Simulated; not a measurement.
**ZnS: geometry relaxation**

The run: geometry relaxation of ZnS (R3m, 8 atoms in the cell). Method and program: DFT PBE, scalar-relativistic, plane waves, PAW, no spin polarisation.

The structure derives from a Materials Project entry. It belongs to a series of runs on one base structure; here: the database's cell, atoms relaxed. Figures and captions count atoms from 1; the log counts them from 0 in places.

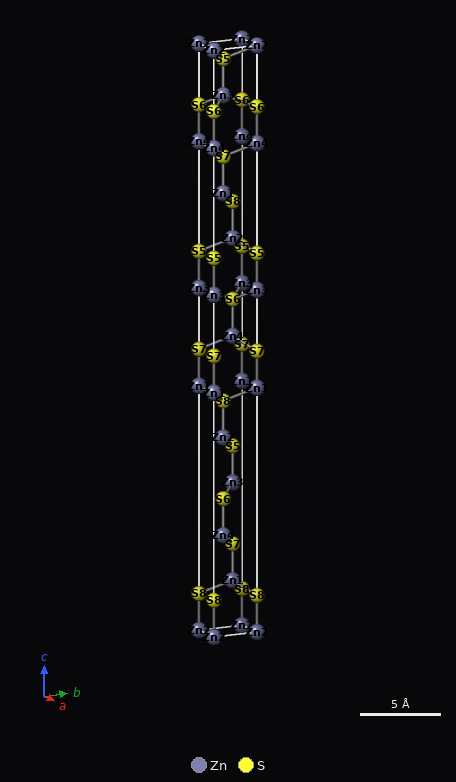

Fig. 1: The structure as given in the input (ball-and-stick view of the cell 3 times as large as that of the calculation, set on its symmetry axes, seen slightly off an axis; atoms are numbered from 1 in the order of the input). Near neighbours in the crystal (not all of them lie inside the picture): Zn has 4 S at 2.33 to 2.34 Å; S has 4 Zn at 2.33 to 2.34 Å.

**The input**
```yaml
crystal:
  lattice:
    - [1.9040021743, 1.0992761679, 12.4576209551]
    - [-1.9040021743, 1.0992761679, 12.4576209551]
    - [0.0, -2.1985523357, 12.4576209551]
  atoms:
    - { symbol: Zn, position: [0.58334995, 0.58334995, 0.58334995] }
    - { symbol: Zn, position: [0.9999479, 0.9999479, 0.9999479] }
    - { symbol: Zn, position: [0.41660977, 0.41660977, 0.41660977] }
    - { symbol: Zn, position: [0.16668421, 0.16668421, 0.16668421] }
    - { symbol: S, position: [0.35408265, 0.35408265, 0.35408265] }
    - { symbol: S, position: [0.10416334, 0.10416334, 0.10416334] }
    - { symbol: S, position: [0.52090047, 0.52090047, 0.52090047] }
    - { symbol: S, position: [0.93749471, 0.93749471, 0.93749471] }
basis:
  ecutwfc: 420
kpoints:
  mp_grid: { grid: [12, 12, 12] }
hamiltonian:
  xc: pbe
scf:
  occupations: { method: gaussian, width: 0.02 }
output:
  forces: true
  stress: true
  eigenvalues: true
  write_density: true
  write_potential: true
  elf: true
  volumetric_format: npy
relax:
  adjacent_minimum: "off"
  f_tol: 0.01
  max_steps: 40
```

Run on 2 threads of Arm Neoverse V2, 24 GiB of memory available, shared host.

Launch command:
```bash
dft run input.yaml --threads 2 --pin off --max-ram 5120MiB --backend cpu --events-out ev --progress --plain --runs-dir out
```

**The program's output**
```
Warning: output.stress: scf.convergence.dr2_threshold = 1e-7 eV (the SCF's general default) is looser than the 8e-10 eV advised for a printed stress (1e-10 eV for each atom of the cell: 8). What an SCF threshold leaves in a stress goes as its square root, and in the free energy as the threshold itself, and one threshold admits the most on a small cell: of the crystals measured, under no hybrid functional and no lock of the moments, on runs that ended without the residual-converged pass, on stresses that held no estimate of that error, the worst erred by over 100 MPa in a component at 1e-7 eV an atom and by under 5 at 1e-10. Every solve of this run answers to scf.convergence.dr2_threshold, and the tensor of one is reported: a single SCF on the reported geometry and on this run's grids (its basis.xc_grid and basis.ecutrho_ratio typed), with scf.convergence.dr2_threshold at 8e-10 eV or tighter, prints it and tightens no other solve. Else set scf.convergence.dr2_threshold to 8e-10 eV or tighter. The threshold is an SCF's pass mark: one that does not reach it within its budget of iterations ends unconverged, or closes short of it on a stop that the run arms, and scf.convergence.dr2_threshold's page says what that costs each kind of run
basis.fft_grid_basis auto: the FFT boxes are laid along the combinations [[1, -1, 0], [0, 1, 0], [0, -1, 1]] of the cell's own vectors, 3.808, 12.650 and 3.808 Å long. The dense box has 27×90×27 points. Along the cell's own vectors, as sized, it would have 90×90×90, 11.11 times as many. Of the 6 symmetry operations that the crystal satisfies within crystal.symmetry.tolerance (time reversal apart; of a slab, those that keep its plane) the dense box along the cell's own vectors carries 6, and the one as laid loses 4 of those. basis.fft_grid_basis: typed keeps the cell's own vectors: state it where this run's energies or levels are differenced outside the engine with another run's, or held beside a run that keeps those vectors. Those combinations have planes normal to reciprocal vector 3, as the cell's own vectors have. Each planar average written beside output.write_density, output.write_potential has a row for each plane of the box: 27. The volumetric files lie along those combinations, not along the cell's own vectors: a cube or XSF file states them, and fields.json those of NumPy files.
Engine: dft, aarch64-unknown-linux-gnu
Pseudopotentials: kind: paw
Pseudopotential: Zn, paw, valence charge 12, recommended cutoff 420 eV (normal), Zn.paw
Pseudopotential: S, paw, valence charge 6, recommended cutoff 420 eV (normal), S.paw
Functional definition: PBE
  parameter kappa = 0.804
  parameter beta = 0.06672455060314922
  exchange = pbe_x(kappa = kappa, mu = beta*pi^2/3)
  correlation = pbe_c(beta = beta)
Crystal: 8 atoms, lattice volume = 156.445 Å³
Basis set: ecut = 420 eV, 3065 PW (Γ), FFT grids on a1−a2, a2, −a2+a3, exchange–correlation on 54×180×54 points (8 copies of the dense FFT grid, shifted against one another)
Bands: 44, of which v1, the nominal top of the filled ones, is band 36 counted from 1 (35 counted from 0)
Symmetry: 6 space group operations
Space group: R3m (ITA 160), of the structure as read, at distance tolerance 5.4e-5 Å
k-points: 189 of 1728 (time reversal used)
Non-local potential: Zn, projectors of the file, l = 0: 2, l = 1: 2, l = 2: 3, l = 3: 1
Non-local potential: S, projectors of the file, l = 0: 2, l = 1: 2, l = 2: 2
PAW form: soft (Blöchl's): semilocal exchange-correlation on the pseudo side does not see the compensation charge
PAW one-centre angular grid: Zn, 590 points (default); XC on 64 Gauss nodes
PAW one-centre angular grid: S, 110 points (default); XC on 64 Gauss nodes
Initial density: superposition of atomic densities (neutral atoms: chi_scale 0, normalization atom), corrected by the library's trained network
Initial wavefunctions: pseudopotential atomic-orbital guess
Functional: x = pbe(κ = 0.804, μ = 0.2195149727645171), c = pbe(β = 0.06672455060314922)
SCF iter   1: F=—  HF=-16890.890930 eV  |F-HF|=—  |Δ(HF+E_count)|=         —  Δρ=6.29e-4  dr2=1.74e-3  ethr=1.77e-3  ⟨swp⟩=9.6  Hψ=38107  notcnv=0  defer=8
preconditioner: auto → Resta (q_TF=auto, 2.397 Å⁻¹)  ε∞=6.6  [insulator: Δε(μ)=2.178 eV  Ē_g=10.673 eV  σ=0.020 eV  W_gap=1.00  n_scr=44 (ndim 8)  ℏωp=25.2 eV  f_vac=0.031  D(μ)=0.00/eV (n_scr^D=0)  ε∞_Penn≈6.6]
SCF iter   2: F=—  HF=-16890.891971 eV  |F-HF|=—  |Δ(HF+E_count)|=   1.04e-3  Δρ=5.08e-4  dr2=6.16e-4  ethr=2.42e-6  ⟨swp⟩=2.2  Hψ=16540  notcnv=0  defer=324
SCF iter   3: F=—  HF=-16890.892130 eV  |F-HF|=—  |Δ(HF+E_count)|=   1.59e-4  Δρ=4.32e-4  dr2=1.68e-4  ethr=8.56e-7  ⟨swp⟩=2.0  Hψ=13824  notcnv=0  defer=324
SCF iter   4: F=—  HF=-16890.892022 eV  |F-HF|=—  |Δ(HF+E_count)|=   1.08e-4  Δρ=9.01e-5  dr2=1.53e-5  ethr=2.33e-7  ⟨swp⟩=2.0  Hψ=13824  notcnv=0  defer=324
SCF iter   5: F=—  HF=-16890.892021 eV  |F-HF|=—  |Δ(HF+E_count)|=   9.84e-7  Δρ=3.74e-5  dr2=5.03e-6  ethr=2.12e-8  ⟨swp⟩=2.0  Hψ=10003  notcnv=0  defer=324
SCF iter   6: F=-16890.892021 eV  HF=-16890.892022 eV  |F-HF|=2.73e-7  |Δ(HF+E_count)|=   3.33e-7  Δρ=1.75e-5  dr2=9.70e-7  ethr=3.47e-9  ⟨swp⟩=13.3  Hψ=64326  notcnv=0
SCF 1 converged in 6 iterations: F = -16890.892021 eV  dr2 = 9.70e-7
  greatest PAW one-centre occupation: 0.983 electrons in one spin orbital (limit 2), on the Zn atom at site 2 (counted from 0), in its partial waves of l = 2
relax step   1: F+E_penalty+E_count = -16890.89202140 eV  Δ(F+E_penalty+E_count) = +0.000e0 eV  max|allowed force component| = 1.302e-2 eV/Å  Δτ_max = 0.0000 Å  (6 SCF iters, dr2 threshold 2.50e-6 eV, accepted)
Initial density: handed on by an earlier stage of this run
Initial wavefunctions: those handed on with the density
iter 1 solved again at ethr=1.55e-8 eV; its pass at ethr=3.10e-3 eV (dr2=1.11e-5 eV) is discarded
SCF iter   1: F=—  HF=-16890.892050 eV  |F-HF|=—  |Δ(HF+E_count)|=         —  Δρ=9.83e-5  dr2=1.12e-5  ethr=1.55e-8  ⟨swp⟩=2.1  Hψ=23657  notcnv=0  defer=541
preconditioner: auto → Resta (q_TF=auto, 2.397 Å⁻¹)  ε∞=6.6  [insulator: Δε(μ)=2.183 eV  Ē_g=10.671 eV  σ=0.020 eV  W_gap=1.00  n_scr=44 (ndim 8)  ℏωp=25.2 eV  f_vac=0.031  D(μ)=0.00/eV (n_scr^D=0)  ε∞_Penn≈6.6]
SCF iter   2: F=—  HF=-16890.892052 eV  |F-HF|=—  |Δ(HF+E_count)|=   2.37e-6  Δρ=5.17e-5  dr2=3.81e-6  ethr=1.55e-8  ⟨swp⟩=2.1  Hψ=13539  notcnv=0  defer=541
SCF iter   3: F=—  HF=-16890.892052 eV  |F-HF|=—  |Δ(HF+E_count)|=   2.67e-7  Δρ=2.49e-5  dr2=9.69e-7  ethr=5.30e-9  ⟨swp⟩=2.1  Hψ=13860  notcnv=0  defer=541
SCF iter   4: F=—  HF=-16890.892051 eV  |F-HF|=—  |Δ(HF+E_count)|=   3.09e-7  Δρ=9.06e-6  dr2=2.36e-7  ethr=1.35e-9  ⟨swp⟩=2.0  Hψ=13823  notcnv=0  defer=541
SCF iter   5: F=-16890.892051 eV  HF=-16890.892051 eV  |F-HF|=2.73e-9  |Δ(HF+E_count)|=   2.08e-8  Δρ=2.33e-6  dr2=1.78e-8  ethr=1.39e-10  ⟨swp⟩=11.8  Hψ=54181  notcnv=0
SCF 2 converged in 5 iterations: F = -16890.892051 eV  dr2 = 1.78e-8
relax step   2: F+E_penalty+E_count = -16890.89205139 eV  Δ(F+E_penalty+E_count) = -2.999e-5 eV  max|allowed force component| = 6.955e-3 eV/Å  Δτ_max = 0.0015 Å  (5 SCF iters, accepted)
```

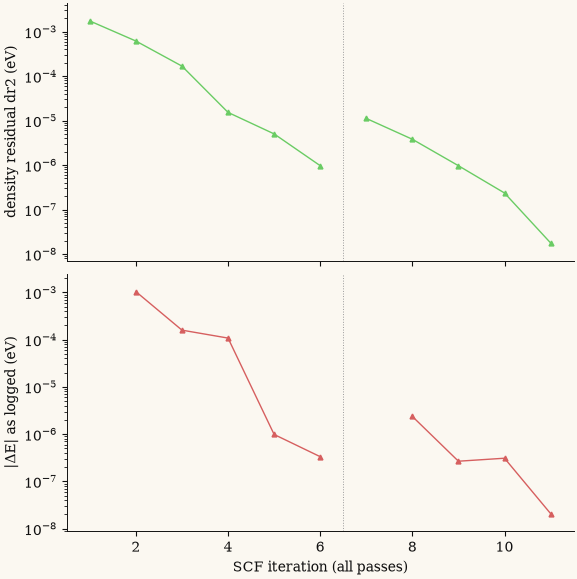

Fig. 2: Convergence of the self-consistent field: density residual dr2 and size of the energy change against the SCF iteration. The dotted lines part the SCF passes of the relaxation: geometry steps, rejected trials and re-solves on a re-selected basis. The passes take 6 and 5 iterations.

```
SCF converged after 5 iterations
Free energy (F): -16890.892051 eV
Harris-Foulkes:  -16890.892051 eV  (|F-HF|=2.73e-9)
Internal energy: -16890.892051 eV  (E = F + TS)
E sigma→0 (E₀):  -16890.892051 eV
Fermi energy:    7.000409 eV
--- Per-component energies (eV) ---
  E_band       = 26.499784
  E_kinetic    = 954.464565
  E_local      = -8146.994569  (includes V_loc(G=0)·N_el)
  E_nonlocal   = 2570.688891
  E_hartree    = 3407.988981
  E_xc         = -938.247648
  E_vxc        = -559.077609  (∫ρ·V_xc dr)
  E_paw        = -9713.692577  (= ΣΔE_a)
  E_vpaw       = -1608.559285  (= ΣTr[D̂ρ^β])
  E_aug_tail   = -0.001462  (compensation charges beyond the density's cutoff)
  E_ewald      = -5025.098232
  E_smearing   = -0.000000  (= −TS)
  E_closure    = 0.000000  (closes the sum)
  Σ components = -16890.892051   (vs F -16890.892051, Δ=0.00e0)
--- Forces (eV/Å), atoms counted from 1 ---
  atom   1  Zn     0.00000000    -0.00000000    -0.00259456
  atom   2  Zn     0.00000000    -0.00000000    -0.00695466
  atom   3  Zn     0.00000000    -0.00000000    -0.00605295
  atom   4  Zn     0.00000000    -0.00000000    -0.00191087
  atom   5  S      0.00000000     0.00000000     0.00435901
  atom   6  S      0.00000000     0.00000000     0.00368512
  atom   7  S      0.00000000     0.00000000     0.00494310
  atom   8  S      0.00000000     0.00000000     0.00452863
  max |Σ_I F_I| component: 2.82e-6 eV/Å
--- Stress (GPa, compression-positive) ---
        2.290937       0.000000       0.000000
        0.000000       2.290937       0.000000
        0.000000       0.000000       2.348823
  P = ⅓ Tr σ = 2.3102 GPa (23.102 kbar)
--- Band table (eV; the first three rows and the last of 189) ---
  k-point 0: bands = ["-7.3076", "-6.8767", "-6.8763", "-6.3603", "-0.4642", "-0.4591", "-0.4591", "-0.4279", "-0.4258", "-0.4054", "-0.4054", "-0.4023", "-0.4023", "-0.3556", "-0.3556", "0.0243", "0.0243", "0.0451", "0.0451", "0.0497", "0.0497", "0.0857", "0.0857", "0.2456", "0.5504", "3.0482", "3.0484", "5.0177", "5.0177", "5.4346", "5.4346", "5.4348", "5.4348", "5.8717", "5.9089", "5.9089", "8.0918", "9.1009", "9.4385", "9.4568", "12.2121", "12.2121", "12.3606", "12.7269"]
  k-point 1: bands = ["-7.2595", "-6.8570", "-6.8165", "-6.3340", "-0.4656", "-0.4556", "-0.4491", "-0.4372", "-0.4335", "-0.3971", "-0.3899", "-0.3866", "-0.3825", "-0.3518", "-0.3417", "0.0184", "0.0241", "0.0317", "0.0367", "0.0527", "0.0588", "0.0636", "0.0869", "0.2644", "0.6287", "2.9478", "3.1232", "4.6425", "4.9138", "5.0590", "5.1874", "5.2355", "5.4483", "5.4563", "5.8054", "5.8350", "8.5227", "9.4603", "9.7715", "9.7932", "11.9731", "12.1330", "12.2837", "12.3554"]
  k-point 2: bands = ["-7.1214", "-6.7642", "-6.6854", "-6.2629", "-0.4802", "-0.4491", "-0.4389", "-0.4225", "-0.4215", "-0.3725", "-0.3718", "-0.3469", "-0.3419", "-0.3316", "-0.3031", "-0.0033", "0.0078", "0.0244", "0.0316", "0.0446", "0.0647", "0.0695", "0.0901", "0.2856", "0.8358", "2.7955", "3.0366", "3.8451", "4.4064", "4.5747", "4.6540", "4.6570", "4.9036", "5.3296", "5.6079", "5.6322", "9.2521", "10.0525", "10.2850", "10.3763", "11.4398", "11.6902", "12.0206", "12.5040"]
  k-point 188: bands = ["-7.1927", "-7.1837", "-6.5281", "-6.5174", "-0.4744", "-0.4568", "-0.4539", "-0.4539", "-0.4285", "-0.4285", "-0.3751", "-0.3751", "-0.3647", "-0.3647", "-0.2183", "-0.2087", "0.0218", "0.0218", "0.0400", "0.0400", "0.0609", "0.0609", "0.0819", "0.0819", "1.5098", "1.5223", "4.7492", "4.7763", "5.1322", "5.1322", "5.1386", "5.1386", "5.7564", "5.7564", "5.7680", "5.7680", "8.8894", "9.0045", "9.1595", "9.3187", "12.1193", "12.2216", "12.3167", "12.3167"]
--- Relaxed structure (2 steps of the walk, 2 accepted, 0 SCFs on fresh bases) ---
  F+E_penalty+E_count = -16890.89205139 eV   max|allowed force component| = 6.955e-3 eV/Å
  atoms:
    - { symbol: Zn, position: [0.5833715138779528, 0.5833715138779528, 0.5833715138779528] }
    - { symbol: Zn, position: [0.999916895614172, 0.999916895614172, 0.9999168956141719] }
    - { symbol: Zn, position: [0.41658023835352564, 0.41658023835352564, 0.41658023835352564] }
    - { symbol: Zn, position: [0.16670477211857826, 0.16670477211857826, 0.1667047721185783] }
    - { symbol: S, position: [0.35405530723755824, 0.35405530723755824, 0.35405530723755824] }
    - { symbol: S, position: [0.10417472088051725, 0.10417472088051725, 0.10417472088051724] }
    - { symbol: S, position: [0.5209401978336065, 0.5209401978336065, 0.5209401978336066] }
    - { symbol: S, position: [0.9374893540840895, 0.9374893540840895, 0.9374893540840895] }
```

**Trajectory as extended XYZ (Å, eV, eV/Å), 2 frames, from step=1 to step=2**
```
8
Lattice="1.9040 1.0993 12.4576 -1.9040 1.0993 12.4576 0.0000 -2.1986 12.4576" Properties=species:S:1:pos:R:3:forces:R:3 step=1 energy=-16890.89202
Zn    0.0000    0.0000   21.8015    0.0000   0.0000  -0.0010
Zn    0.0000    0.0000   37.3709    0.0000   0.0000  -0.0123
Zn    0.0000    0.0000   15.5699    0.0000   0.0000  -0.0115
Zn    0.0000    0.0000    6.2295    0.0000   0.0000  -0.0008
S     0.0000    0.0000   13.2331    0.0000   0.0000   0.0018
S     0.0000    0.0000    3.8929    0.0000   0.0000   0.0065
S     0.0000    0.0000   19.4675    0.0000   0.0000   0.0130
S     0.0000    0.0000   35.0369    0.0000   0.0000   0.0044
8
Lattice="1.9040 1.0993 12.4576 -1.9040 1.0993 12.4576 0.0000 -2.1986 12.4576" Properties=species:S:1:pos:R:3:forces:R:3 step=2 energy=-16890.89205
Zn    0.0000    0.0000   21.8023    0.0000   0.0000  -0.0026
Zn    0.0000    0.0000   37.3698    0.0000   0.0000  -0.0070
Zn    0.0000    0.0000   15.5688    0.0000   0.0000  -0.0061
Zn    0.0000    0.0000    6.2302    0.0000   0.0000  -0.0019
S     0.0000    0.0000   13.2321    0.0000   0.0000   0.0044
S     0.0000    0.0000    3.8933    0.0000   0.0000   0.0037
S     0.0000    0.0000   19.4690    0.0000   0.0000   0.0049
S     0.0000    0.0000   35.0367    0.0000   0.0000   0.0045
```

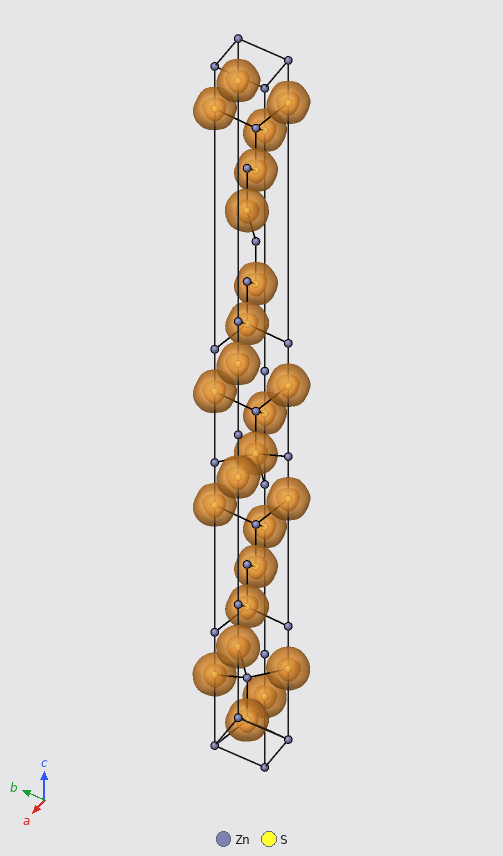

Fig. 3: Isosurface of the electron localisation function at 0.75 (orange), seen at an oblique angle. Only the valence region is drawn (cores and ρ < 0.01 e/Å³ removed). Sticks mark near contacts. The outline is the cell set on symmetry axes. Profiles from the grid: Zn–S (2.33 Å): the ELF is about 0.55 at the midpoint. The fields are those of the smooth PAW valence density.

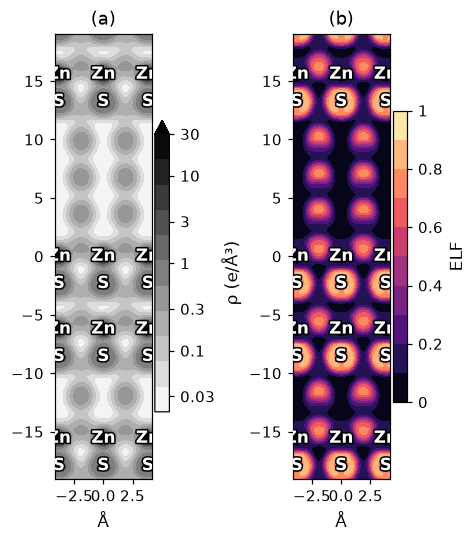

Fig. 4: (a) valence pseudo-density; (b) ELF on the (010) plane of the conventional cell. The section cuts through Zn and S sites. Zn–S (2.33 Å): the density is about 0.5 e/Å³ at the midpoint; the ELF is about 0.55 at the midpoint. Away from the nuclei the density in this plane falls to 0.01 e/Å³ at its lowest.

**Key numbers**

```csv
quantity,value
outcome,converged
space group (tolerance 0.01 Å),R3m (160)
electrons treated,72
free energy,−16890.8921 eV
Fermi energy,7.000 eV
gap on the k-point mesh,2.18 eV
pressure,2.31 GPa
final volume,156.44 Å³
largest force (length of the vector) at the end,0.007 eV/Å
final cell,"a = 12.650 Å, b = 12.650 Å, c = 12.650 Å, α = 17.31°, β = 17.31°, γ = 17.31°"
wall time,2.2 min (CPU time 4.3 min)
peak memory,1.1 GiB
```

**Remarks**

Warnings of the run: the SCF threshold is looser than advised for the printed stress.
